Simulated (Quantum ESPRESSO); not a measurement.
# Magnetism of MnSe against volume

MnSe in the cubic space group Fm3̄m, a = 5.440 Å. Three magnetic states were followed over a range of volumes, computed with PBE+U in Quantum ESPRESSO (a plane-wave cutoff of 544 eV and 8 × 8 × 8 k-points), with U = 4 eV on Mn d; the cell was scaled and nothing relaxed.

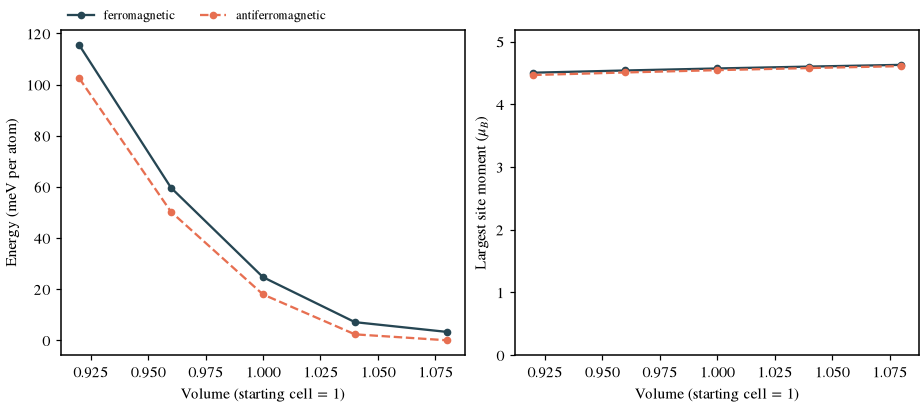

In the antiferromagnetic state 8 of 12 magnetic neighbours at 3.85 Å are antiparallel. Of the states tried, the antiferromagnetic one is lowest at every volume. In the antiferromagnetic state the largest moment grows from 4.47 to 4.61 μB as the cell expands from 0.92 to 1.08. A run without spin lies far above, by 2331 meV per atom in the starting cell, and isn't drawn. The measured Néel temperature is about 130 K (arXiv:1410.6562), though the pattern of that order isn't compared here.

Measured cost of this study's runs, whether or not they are used above (Quantum ESPRESSO's pw.x, SCF, MnSe, cutoff 544.2 eV), all on 2 MPI ranks of Intel Xeon 6975P-C (Granite Rapids), shared host:

| level | atoms | k-mesh | runs | wall time |
| --- | --- | --- | --- | --- |
| PBE+U, spin-polarised | 2 | 8×8×8 | 5 | 9.1 to 11 s each |
| PBE+U, spin-polarised | 4 | 8×4×8 | 5 | 59 to 70 s each |
| PBE+U | 2 | 8×8×8 | 5 | 6.1 to 7.8 s each |

[This study's Quantum ESPRESSO runs used version 7.5.]
